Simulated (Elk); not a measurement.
# Refractive index and extinction of BAs

BAs, cubic, space group F4̄3m (No. 216), with a = 4.777 Å. The response was computed with PBEsol and spin–orbit coupling in Elk, from independent transitions between the bands, on a mesh of 17 × 17 × 17 k-points, with Lorentzian lines of 0.20 eV full width, widened afterwards by a Gaussian of 0.40 eV to dampen the ripples of the k-mesh. The curves follow from the dielectric function.

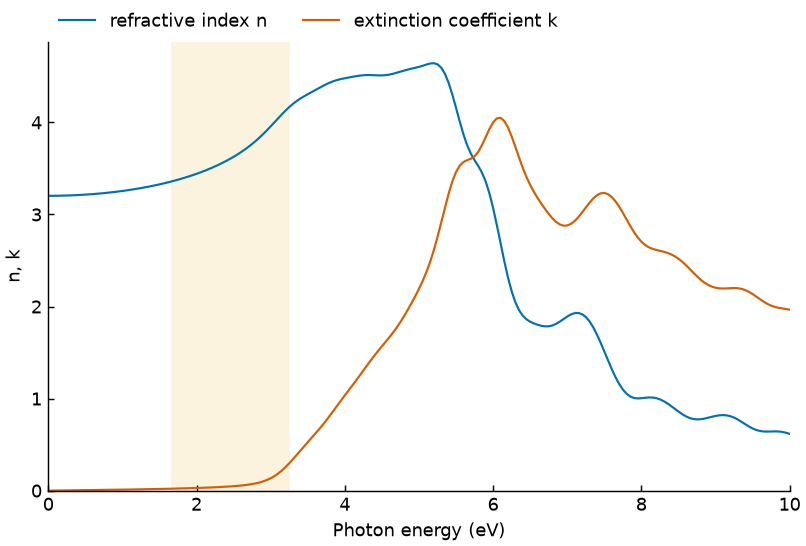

Far below the gap n is 3.20, and at 2 eV it has grown to 3.44. The smallest vertical gap on the mesh is 3.04 eV. n is largest at 5.2 eV, with 4.64. k, which sets how fast the wave dies away, is largest at 6.1 eV (4.05). Past its maximum n falls steeply while k is large: the anomalous dispersion of a strong absorption band. Visible light is shaded.

Small bumps, above all near the onset, can be left over from the k-mesh. The attraction between electron and hole is left out; it would move strength to lower energies. Local fields are left out too. The smallest gap of all, 1.03 eV on the mesh, is indirect; the weak absorption that sets in there needs phonons and is missing here. PBEsol as a rule gives too small gaps, so direct absorption probably starts at a higher energy in the real crystal.

Wall times in the study that this comes from, which may hold more runs than are used here (Elk, PBEsol, LAPW, spin-orbit, BAs, 2 atoms, k-mesh 17×17×17), all on 4 threads of AMD EPYC 9R45 (Zen 5), shared host:

| run | wall time |
| --- | --- |
| SCF | 89 s |
| independent-particle spectrum | 27 s |

Each time is that of one step. Some steps read the files of earlier runs, which need not all be listed here.
